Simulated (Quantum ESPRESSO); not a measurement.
## Band extrema and thermoelectric coefficients of BeSe

Wanted: the gap, valleys, effective masses and constant-relaxation-time transport of BeSe.

Method: DFT LDA, scalar-relativistic, plane waves, GBRV ultrasoft pseudopotentials, in Quantum ESPRESSO 7.5.

The database entry behind the starting cell differs from later determinations by our own check (about 1.3 % short), so it need not match the best structure at ambient conditions.

## 1. The structure

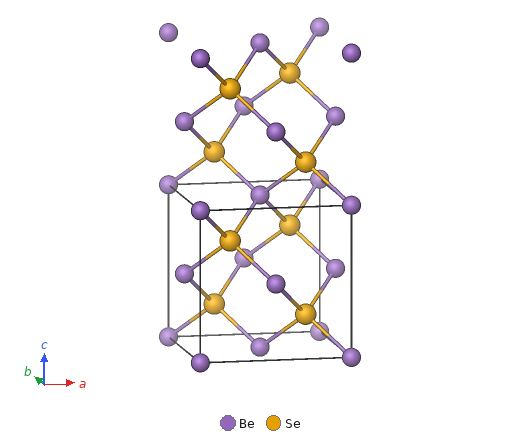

The cell as given, slightly off an axis (beryllium purple, selenium orange). 1×1×2 cells are drawn. This picture shows the conventional cell, with its axes. Bonds to atoms that aren't drawn are left out. Some periodic images of atoms are drawn too.

## 2. A first look on a coarse mesh

A cheap first run: it tells metal from semiconductor and sets the mesh and the occupations of what follows.

Input file probe.in:

```
&control
   calculation = 'scf'
   prefix = 'x'
   outdir = './tmp'
   pseudo_dir = './pseudo'
   tprnfor = .true.
   tstress = .true.
   verbosity = 'high'
/
&system
   ibrav = 0
   nat = 2
   ntyp = 2
   ecutwfc = 45.0
   ecutrho = 270.0
   occupations = 'smearing'
   smearing = 'gaussian'
   degauss = 0.01
/
&electrons
   conv_thr = 1.0d-07
   mixing_beta = 0.7
   electron_maxstep = 100
/
ATOMIC_SPECIES
 Be      9.0122  Be.upf
 Se     78.9710  Se.upf
CELL_PARAMETERS angstrom
     0.000000000    2.535000000    2.535000000
     2.535000000    0.000000000    2.535000000
     2.535000000    2.535000000    0.000000000
ATOMIC_POSITIONS crystal
 Be     0.000000000   0.000000000   0.000000000
 Se     0.250000000   0.250000000   0.250000000
K_POINTS automatic
 6 6 6 0 0 0
```

The run is started by

```
OMP_NUM_THREADS=1 mpirun -n 4 pw.x -nk 4 -in probe.in > probe.out
```

Output:

```text
Program PWSCF v.7.5

     This program is part of the open-source Quantum ESPRESSO suite
     for quantum simulation of materials; please cite
         "P. Giannozzi et al., J. Phys.:Condens. Matter 21 395502 (2009);
         "P. Giannozzi et al., J. Phys.:Condens. Matter 29 465901 (2017);
         "P. Giannozzi et al., J. Chem. Phys. 152 154105 (2020);
     in publications or presentations arising from this work. More details at

     Message from routine setup:
     using ibrav=0 with symmetry is DISCOURAGED, use correct ibrav instead

     G-vector sticks info
     --------------------
     sticks:   dense  smooth     PW     G-vecs:    dense   smooth      PW
     Sum         847     571    187                16457     8873    1591

     Using Slab Decomposition

     bravais-lattice index     =            0
     lattice parameter (alat)  =       6.7747  a.u.
     unit-cell volume          =     219.8672 (a.u.)^3
     number of atoms/cell      =            2
     number of atomic types    =            2
     number of electrons       =        10.00
     number of Kohn-Sham states=            9
     kinetic-energy cutoff     =      45.0000  Ry
     charge density cutoff     =     270.0000  Ry
     scf convergence threshold =      1.0E-07
     mixing beta               =       0.7000
     number of iterations used =            8  plain     mixing
     Exchange-correlation= SLA  PZ   NOGX NOGC
                           (   1   1   0   0   0   0   0)

     celldm(1)=   6.774727  celldm(2)=   0.000000  celldm(3)=   0.000000
     celldm(4)=   0.000000  celldm(5)=   0.000000  celldm(6)=   0.000000

     crystal axes: (cart. coord. in units of alat)
               a(1) = (   0.000000   0.707107   0.707107 )
               a(2) = (   0.707107   0.000000   0.707107 )
               a(3) = (   0.707107   0.707107   0.000000 )

     reciprocal axes: (cart. coord. in units 2 pi/alat)
               b(1) = ( -0.707107  0.707107  0.707107 )
               b(2) = (  0.707107 -0.707107  0.707107 )
               b(3) = (  0.707107  0.707107 -0.707107 )

     PseudoPot. # 1 for Be read from file:
     ./pseudo/Be.upf
     Pseudo is Ultrasoft, Zval =  4.0
     Using radial grid of  769 points,  6 beta functions with:
                l(1) =   0
                l(2) =   0
                l(3) =   0
                l(4) =   1
                l(5) =   1
                l(6) =   2
     Q(r) pseudized with 10 coefficients,  rinner =    1.000   1.000   1.000
                                                       1.000   1.000

     PseudoPot. # 2 for Se read from file:
     ./pseudo/Se.upf
     Pseudo is Ultrasoft + core correction, Zval =  6.0
     Using radial grid of  877 points,  6 beta functions with:
                l(1) =   0
                l(2) =   0
                l(3) =   1
                l(4) =   1
                l(5) =   2
                l(6) =   2
     Q(r) pseudized with  8 coefficients,  rinner =    1.300   1.300   1.300
                                                       1.300   1.300

     atomic species   valence    mass     pseudopotential
     Be                4.00     9.01220     Be( 1.00)
     Se                6.00    78.97100     Se( 1.00)

     24 Sym. Ops. (no inversion) found

                                    s                        frac. trans.

      isym =  1     identity

 cryst.   s( 1) = (     1          0          0      )
                  (     0          1          0      )
                  (     0          0          1      )

 cart.    s( 1) = (  1.0000000 -0.0000000  0.0000000 )
                  ( -0.0000000  1.0000000  0.0000000 )
                  ( -0.0000000  0.0000000  1.0000000 )

      isym =  2     180 deg rotation - cart. axis [0,0,1]

 cryst.   s( 2) = (     0          1         -1      )
                  (     1          0         -1      )
                  (     0          0         -1      )

 cart.    s( 2) = ( -1.0000000  0.0000000  0.0000000 )
                  (  0.0000000 -1.0000000  0.0000000 )
                  (  0.0000000 -0.0000000  1.0000000 )

      isym =  3     180 deg rotation - cart. axis [0,1,0]

 cryst.   s( 3) = (     0         -1          1      )
                  (     0         -1          0      )
                  (     1         -1          0      )

 cart.    s( 3) = ( -1.0000000 -0.0000000 -0.0000000 )
                  (  0.0000000  1.0000000 -0.0000000 )
                  (  0.0000000  0.0000000 -1.0000000 )

      isym =  4     180 deg rotation - cart. axis [1,0,0]

 cryst.   s( 4) = (    -1          0          0      )
                  (    -1          0          1      )
                  (    -1          1          0      )

 cart.    s( 4) = (  1.0000000  0.0000000 -0.0000000 )
                  ( -0.0000000 -1.0000000 -0.0000000 )
                  ( -0.0000000 -0.0000000 -1.0000000 )

      isym =  5     120 deg rotation - cart. axis [-1,-1,-1]

 cryst.   s( 5) = (     0          0          1      )
[...]
cart.    s( 5) = (  0.0000000  1.0000000 -0.0000000 )
[...]
isym =  6     120 deg rotation - cart. axis [-1,1,1]

 cryst.   s( 6) = (     1         -1          0      )
[...]
cart.    s( 6) = ( -0.0000000 -1.0000000 -0.0000000 )
[...]
isym =  7     120 deg rotation - cart. axis [1,1,-1]

 cryst.   s( 7) = (    -1          1          0      )
[...]
cart.    s( 7) = ( -0.0000000  1.0000000  0.0000000 )
[...]
isym =  8     120 deg rotation - cart. axis [1,-1,1]

 cryst.   s( 8) = (     0          0         -1      )
[...]
cart.    s( 8) = (  0.0000000 -1.0000000  0.0000000 )
[...]
isym =  9     120 deg rotation - cart. axis [1,1,1]

 cryst.   s( 9) = (     0          1          0      )
[...]
cart.    s( 9) = ( -0.0000000  0.0000000  1.0000000 )
[...]
isym = 10     120 deg rotation - cart. axis [-1,1,-1]

 cryst.   s(10) = (    -1          0          1      )
[...]
cart.    s(10) = (  0.0000000 -0.0000000  1.0000000 )
[...]
isym = 11     120 deg rotation - cart. axis [1,-1,-1]

 cryst.   s(11) = (     1          0         -1      )
[...]
cart.    s(11) = (  0.0000000  0.0000000 -1.0000000 )
[...]
isym = 12     120 deg rotation - cart. axis [-1,-1,1]

 cryst.   s(12) = (     0         -1          0      )
[...]
cart.    s(12) = ( -0.0000000 -0.0000000 -1.0000000 )
[...]
12.7373

     occupation numbers
     1.0000   1.0000   1.0000   1.0000   1.0000   0.0000   0.0000   0.0000
     0.0000

          k = 0.2357 0.2357-0.2357 (  1131 PWs)   bands (ev):

   -92.1598  -7.4421   0.8758   4.7759   4.7759  10.1622  11.6849  11.6849
    15.2001

     occupation numbers
     1.0000   1.0000   1.0000   1.0000   1.0000   0.0000   0.0000   0.0000
     0.0000

          k =-0.3536-0.3536 0.3536 (  1104 PWs)   bands (ev):

   -92.1598  -6.9823  -0.3076   4.5545   4.5545  10.1105  11.6105  11.6105
    15.5950

     occupation numbers
     1.0000   1.0000   1.0000   1.0000   1.0000   0.0000   0.0000   0.0000
     0.0000

          k = 0.2357 0.0000-0.0000 (  1130 PWs)   bands (ev):

   -92.1598  -8.0464   3.9211   4.6644   4.6644   9.8557  11.9923  12.3085
    12.3085

     occupation numbers
     1.0000   1.0000   1.0000   1.0000   1.0000   0.0000   0.0000   0.0000
     0.0000

          k = 0.3536 0.1179-0.1179 (  1115 PWs)   bands (ev):

   -92.1598  -7.4774   1.7327   4.0762   4.0792  10.0277  12.2786  12.7971
    13.2231

     occupation numbers
     1.0000   1.0000   1.0000   1.0000   1.0000   0.0000   0.0000   0.0000
     0.0000

          k =-0.2357-0.4714 0.4714 (  1115 PWs)   bands (ev):

   -92.1598  -6.8796   0.1268   3.3496   4.0122  10.2610  12.3281  12.9244
    14.7250

     occupation numbers
     1.0000   1.0000   1.0000   1.0000   1.0000   0.0000   0.0000   0.0000
     0.0000

          k =-0.1179-0.3536 0.3536 (  1126 PWs)   bands (ev):

   -92.1598  -7.0375   0.5001   3.0717   4.4889  10.7330  12.2726  12.4148
    15.2080

     occupation numbers
     1.0000   1.0000   1.0000   1.0000   1.0000   0.0000   0.0000   0.0000
     0.0000

          k = 0.0000-0.2357 0.2357 (  1127 PWs)   bands (ev):

[...]
occupation numbers
[...]
k = 0.4714 0.0000-0.0000 (  1118 PWs)   bands (ev):

[...]
occupation numbers
[...]
k =-0.1179-0.5893 0.5893 (  1114 PWs)   bands (ev):

[...]
occupation numbers
[...]
k =-0.0000-0.4714 0.4714 (  1125 PWs)   bands (ev):

[...]
occupation numbers
[...]
k =-0.7071 0.0000 0.0000 (  1106 PWs)   bands (ev):

   -92.1598  -6.4907   0.4074   2.8724   2.8724   8.0722   9.8338  17.6355
    17.6355

     occupation numbers
     1.0000   1.0000   1.0000   1.0000   1.0000   0.0000   0.0000   0.0000
     0.0000

          k =-0.2357-0.4714 0.7071 (  1124 PWs)   bands (ev):

   -92.1598  -6.9297   1.0389   2.4899   3.6158  10.7080  12.0330  12.6443
    15.2962

     occupation numbers
     1.0000   1.0000   1.0000   1.0000   1.0000   0.0000   0.0000   0.0000
     0.0000

          k =-0.1179-0.3536 0.5893 (  1120 PWs)   bands (ev):

   -92.1598  -6.5974   0.5956   2.0134   3.1264  11.2855  11.8203  14.5686
    14.8475

     occupation numbers
     1.0000   1.0000   1.0000   1.0000   1.0000   0.0000   0.0000   0.0000
     0.0000

          k =-0.7071 0.2357 0.0000 (  1126 PWs)   bands (ev):

   -92.1598  -6.4595   0.8266   2.0625   2.3111  10.1730  11.6102  14.7032
    15.5166

     occupation numbers
     1.0000   1.0000   1.0000   1.0000   1.0000   0.0000   0.0000   0.0000
     0.0000

     the Fermi energy is     6.6895 ev

!    total energy              =     -71.30240576 Ry
     estimated scf accuracy    <       0.00000002 Ry
     smearing contrib. (-TS)   =      -0.00000000 Ry
     internal energy E=F+TS    =     -71.30240576 Ry

     The total energy is F=E-TS. E is the sum of the following terms:
     one-electron contribution =     -15.84159879 Ry
     hartree contribution      =       7.64181896 Ry
     xc contribution           =     -34.20080842 Ry
     ewald contribution        =     -28.90181752 Ry

     convergence has been achieved in   5 iterations

     Forces acting on atoms (cartesian axes, Ry/au):

     atom    1 type  1   force =    -0.00000000    0.00000000    0.00000000
     atom    2 type  2   force =     0.00000000   -0.00000000   -0.00000000
     The non-local contrib.  to forces
     atom    1 type  1   force =     0.00000000   -0.00000000    0.00000000
     atom    2 type  2   force =     0.00000000    0.00000000   -0.00000000
     The ionic contribution  to forces
     atom    1 type  1   force =     0.00000000    0.00000000    0.00000000
     atom    2 type  2   force =     0.00000000   -0.00000000    0.00000000
     The local contribution  to forces
     atom    1 type  1   force =     0.00000000    0.00000000    0.00000000
     atom    2 type  2   force =    -0.00000000   -0.00000000   -0.00000000
     The core correction contribution to forces
     atom    1 type  1   force =     0.00000000    0.00000000    0.00000000
     atom    2 type  2   force =    -0.00000000    0.00000000   -0.00000000
     The Hubbard contrib.    to forces
     atom    1 type  1   force =     0.00000000    0.00000000    0.00000000
     atom    2 type  2   force =     0.00000000    0.00000000    0.00000000
     The SCF correction term to forces
     atom    1 type  1   force =    -0.00000000    0.00000000    0.00000000
     atom    2 type  2   force =     0.00000000    0.00000000   -0.00000000

     Total force =     0.000000     Total SCF correction =     0.000000

     Computing stress (Cartesian axis) and pressure

          total   stress  (Ry/bohr**3)                   (kbar)     P=        8.05
   0.00005472  -0.00000000  -0.00000000            8.05       -0.00       -0.00
  -0.00000000   0.00005472  -0.00000000           -0.00        8.05       -0.00
  -0.00000000  -0.00000000   0.00005472           -0.00       -0.00        8.05

     kinetic stress (kbar)   4505.15     -0.00     -0.00
                               -0.00   4505.15      0.00
                               -0.00      0.00   4505.15

     local   stress (kbar)   -716.57      0.00      0.00
                                0.00   -716.57      0.00
                                0.00      0.00   -716.57

     nonloc. stress (kbar)   3465.43      0.00     -0.00
                                0.00   3465.43      0.00
                               -0.00      0.00   3465.43

     hartree stress (kbar)   1704.29      0.00      0.00
                                0.00   1704.29      0.00
                                0.00      0.00   1704.29

     exc-cor stress (kbar)  14290.39      0.00      0.00
                                0.00  14290.39      0.00
                                0.00      0.00  14290.39

     corecor stress (kbar) -16794.92      0.00      0.00
                                0.00 -16794.92      0.00
                                0.00      0.00 -16794.92

     ewald   stress (kbar)  -6445.71     -0.00     -0.00
                               -0.00  -6445.71      0.00
                               -0.00      0.00  -6445.71

     hubbard stress (kbar)      0.00      0.00      0.00
                                0.00      0.00      0.00
                                0.00      0.00      0.00

     DFT-D   stress (kbar)      0.00      0.00      0.00
[...]
XDM     stress (kbar)      0.00      0.00      0.00
[...]
dft-nl  stress (kbar)      0.00      0.00      0.00
                                0.00      0.00      0.00
                                0.00      0.00      0.00

     TS-vdW  stress (kbar)      0.00      0.00      0.00
                                0.00      0.00      0.00
                                0.00      0.00      0.00

     MDB     stress (kbar)      0.00      0.00      0.00
                                0.00      0.00      0.00
                                0.00      0.00      0.00

     3D-RISM stress (kbar)      0.00      0.00      0.00
                                0.00      0.00      0.00
                                0.00      0.00      0.00

     Writing all to output data dir ./tmp/x.save/ :
     XML data file, charge density, pseudopotentials, collected wavefunctions

   JOB DONE.
```

Run time: 1.9 s. Hardware: 4 MPI ranks of Arm Neoverse V1, shared host; peak memory 0.08 GiB; 7.2 s of CPU time.

A gap read on the k-mesh alone can miss the band edges.

This step gave:

```yaml
free_energy: -970.1187 eV
energy_per_atom: -485.0593 eV
volume_per_atom: 16.29 Å³
pressure: 0.805 GPa
gap_on_the_ground_state_mesh: 2.371 eV
```

The cell starts near rest (0.8 GPa), and the mesh shows a gap of 2.37 eV.

[end of part 1 of 5]

[Launcher and loader lines and one remark on files are left out of these logs.]

[Logs are printed without paths, hosts, clocks, repeated set-up lines and the standing remarks that a program may print on its own settings, such as how far it seeks lower states.]

[Hosts, paths, dates, database ids (printed as entryN), source tags and the programs' standing remarks are cut or masked in the printed files.]
